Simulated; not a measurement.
# Al2O3 (R-3c), small polaron or free hole, part 3 of 3

Question: is an added hole in Al2O3 (R-3c) a free carrier or a small polaron? The trial puts it on a pair of O atoms pulled together. The model is a cell of 80 host atoms; several levels of theory are compared, with their cost.

Plane-wave PAW DFT, PBE+U; relaxation of all atoms of a supercell at fixed charge in a uniform background.

So far. Step 7 (Relaxing again with PBE+U (7 eV)): From the single point at the end of this step. Largest moments: 0.78 μB on O80, 0.02 μB on O58 and 0.02 μB on O77. The sizes of the moments in the atoms' spheres add to about 0.9 μB, shared by 1.2 atoms in effect, 99 % of it within 3.2 Å of the largest: the carrier is localised at or next to the trial site. Step 7 (Relaxing again with PBE+U (7 eV)): The energy against the free carrier goes from -1.37 eV (PBE+U (8 eV)) to -1.01 eV, and the gap from 8.37 to 8.03 eV.

**8. Relaxing again with PBE+U (4 eV)**

U goes from 7.0 to 4.0 eV, from the same distorted start, to see how the trapping follows it. The final points of this step sample one point at (¼, ¼, ¼), those of the first the zone centre alone.

Contents of qp1_M1_trap.U4relax/input.yaml:

```yaml
crystal:
  lattice:
    - [4.80856007, 2.77622345, 8.74991451]
    - [-4.80856007, 2.77622345, 8.74991451]
    - [0.0, -5.5524469, 8.74991451]
  atoms:
    - { symbol: Al, position: [0.323938, 0.323938, 0.323938] }
    - { symbol: Al, position: [0.426062, 0.426062, 0.426062] }
[... 13 atom lines left out ...]
    - { symbol: O, position: [0.471918, 0.125, 0.778082] }
[... 24 atom lines left out ...]
    - { symbol: Al, position: [0.823938, 0.323938, 0.323938] }
[... 7 atom lines left out ...]
    - { symbol: O, position: [0.636941, 0.254254, 0.483804], spin: 0.5 }
[... 3 atom lines left out ...]
    - { symbol: Al, position: [0.573938, 0.073938, 0.573938] }
    - { symbol: Al, position: [0.676062, 0.176062, 0.676062] }
[... 25 atom lines left out ...]
    - { symbol: O, position: [0.766141, 0.995746, 0.613113], spin: 0.5 }
  host:
    repeats: [2, 2, 2]
    atoms:
      - { symbol: Al, position: [0.647875, 0.647875, 0.647875] }
      - { symbol: Al, position: [0.852125, 0.852125, 0.852125] }
      # ... 8 more atoms of the perfect host
total_charge: 1
basis:
  ecutwfc: 420
  xc_grid: 2
hamiltonian:
  xc: pbe
  hubbard: { sites: [{ species: O, l: p, u_eff: 4.0 }] }
kpoints:
  mp_grid: { grid: [1, 1, 1] }
magnetization:
  spin_polarized: true
  initial_magnetization: 1
  spin_locking: { lock_magnetization: hard }
scf:
  occupations: { method: fixed }
  max_iter: 60
output:
  forces: true
  charged_corrections:
    epsilon: [3.3, 3.3, 3.26]
    static_epsilon: [9.72, 9.72, 11.81]
    defect_position: [0.701541, 0.125, 0.548459]
relax:
  f_tol: 0.02
  max_steps: 60
  random_displacement: { amplitude: 0.02, seed: 305 }
checkpoint:
  write: "../qp1_M1_trap.U4relax.run"
  compress: false
  write_wavefunctions: true
  write_every: 100000
```

Launch:

```bash
$ dft run input.yaml --threads 8 --pin off --max-ram 17899MiB --backend cpu --events-out ev --progress --plain --runs-dir out
```

It took 33 s on 8 threads of Arm Neoverse V2, shared host; peak memory 1.5 GiB.

The relaxation took 5 steps and gained 1.13 eV from the distorted start.

From the single point at the end of this step. The sizes of the moments in the atoms' spheres add to about 1.0 μB, shared by more than 30 atoms in effect: the carrier has spread out.

No level is given here: the program refused to align this charged cell with the host.

**9. Relaxing again with PBE**

As a control, the same structure relaxes without exact exchange or U. The start is the structure of PBE+U (8 eV).

Contents of qp1_M1_trap.semirelax/input.yaml:

```yaml
crystal:
  checkpoint: "../qp1_M1_trap.U8relax.run"
  host: checkpoint
total_charge: 1
basis:
  ecutwfc: 420
  xc_grid: 2
hamiltonian:
  xc: pbe
kpoints:
  mp_grid: { grid: [1, 1, 1] }
magnetization:
  spin_polarized: true
  initial_magnetization: 1
  spin_locking: { lock_magnetization: hard }
scf:
  occupations: { method: fermi_dirac, width: 0.01 }
  max_iter: 60
output:
  forces: true
  charged_corrections:
    epsilon: [3.3, 3.3, 3.26]
    static_epsilon: [9.72, 9.72, 11.81]
    defect_position: [0.701541, 0.125, 0.548459]
relax:
  f_tol: 0.02
  max_steps: 60
  escape_saddle: false
checkpoint:
  write: "../qp1_M1_trap.semirelax.run"
  compress: false
  write_wavefunctions: true
  write_every: 100000
```

The job ended after 30 s (8 threads; peak memory 1.5 GiB).

The relaxation took 5 steps and gained 0.67 eV.

From the single point at the end of this step. The sizes of the moments in the atoms' spheres add to about 0.9 μB, shared by more than 30 atoms in effect: the carrier has spread out.

No level is given here: the program refused to align this charged cell with the host.

**10. Relaxing again with r2SCAN**

The relaxed structure is now handed to a plain semilocal functional and relaxed again, to see what is left without exact exchange or U. The start is the structure of PBE+U (8 eV).

qp1_M1_trap.scanrelax/input.yaml, as its differences from qp1_M1_trap.semirelax/input.yaml of step 9:

```diff
@@ -5,6 +5,6 @@
 basis:
-  ecutwfc: 420
+  ecutwfc: 500
   xc_grid: 2
 hamiltonian:
-  xc: pbe
+  xc: r2scan
 kpoints:
@@ -29,3 +29,3 @@
 checkpoint:
-  write: "../qp1_M1_trap.semirelax.run"
+  write: "../qp1_M1_trap.scanrelax.run"
   compress: false
```

Run time: 78 s. Hardware: 8 threads; peak memory 2.1 GiB; 9.8 min of CPU time.

The relaxation took 6 steps and gained 0.48 eV.

From the single point at the end of this step. The sizes of the moments in the atoms' spheres add to about 1.0 μB, shared by more than 30 atoms in effect: the carrier has spread out.

No level is given here: the program refused to align this charged cell with the host.

**11. All levels of theory side by side**

| level of theory | atoms | k-points | gap (eV) | atoms that share the moment | localised | energy against the free hole (eV) | Koopmans miss (eV) | time for the trial state |
| --- | --- | --- | --- | --- | --- | --- | --- | --- |
| PBE+U (8 eV) | relaxed | the zone centre alone | 8.37 | 1.2 | yes | -1.37 | 0.62 | 1.9 min |
| PBE+U (7 eV) | relaxed | the zone centre alone | 8.03 | 1.2 | yes | -1.01 | 0.27 | 2.4 min |
| PBE+U (4 eV) | relaxed | one point at (¼, ¼, ¼) | - | more than 30 | no | - | - | 73 s |
| PBE | relaxed | the zone centre alone | - | more than 30 | no | - | - | 37 s |
| r2SCAN | relaxed | the zone centre alone | - | more than 30 | no | - | - | 91 s |

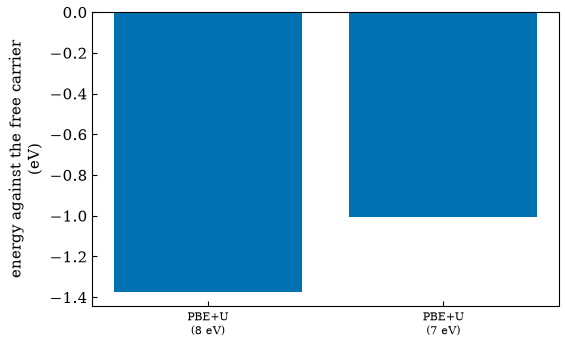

Blue: carrier localised; orange: spread out or partly localised.

**12. Outcome**

```
carrier localised (PBE+U (8 eV))                        : yes
carrier localised (PBE+U (7 eV))                        : yes
carrier localised (PBE+U (4 eV))                        : no
carrier localised (PBE)                                 : no
carrier localised (r2SCAN)                              : no
energy of the hole against its band edge (PBE+U (8 eV)) : -1.37 eV
energy of the hole against its band edge (PBE+U (7 eV)) : -1.01 eV
```

With PBE+U (7 eV) the hole is localised, mostly on O80, and lies 1.01 eV below the free carrier: a stable small polaron at this level. The pair of the trial did not stay bound. Among the unlike neighbours of O80, the distance changes most, or as much as any, to Al54, from 2.00 to 2.30 Å (PBE+U (8 eV)). The answer hangs on the method: localised after relaxing with PBE+U (8 eV) and PBE+U (7 eV), spread with PBE+U (4 eV), PBE and r2SCAN. Semilocal functionals favour spread carriers, so their answer alone decides nothing. The Koopmans misses (0.62 eV with PBE+U (8 eV) and 0.27 eV with PBE+U (7 eV)) allow no firm verdict on self-interaction, since a miss is smaller than the correction that enters it. U acts on all atoms of that kind, so it also moves the host's gap, from 8.03 to 8.37 eV over the rows with a level. The point with the carrier in the undistorted cell ran without the search for lower states. The rows differ in their k-points too, so differences between them mix the functional with the sampling. One trial site was relaxed, so another site or form can lie lower. What this leaves open: sampling at the zone centre alone can move energies of charged and open-shell states by tenths of an eV or more in cells of this size; gap and trapping depend on the U chosen (O p 7.0 eV).

[Logs are printed without paths, hosts, clocks, repeated set-up lines and the standing remarks that a program may print on its own settings, such as how far it seeks lower states.]

[Hosts, paths, dates, database ids (printed as entryN), source tags and the programs' standing remarks are cut or masked in the printed files.]

[For some hosts the program warned that the k-mesh of the response run may be too coarse for force constants and the static dielectric constant; such warnings are not shown here.]
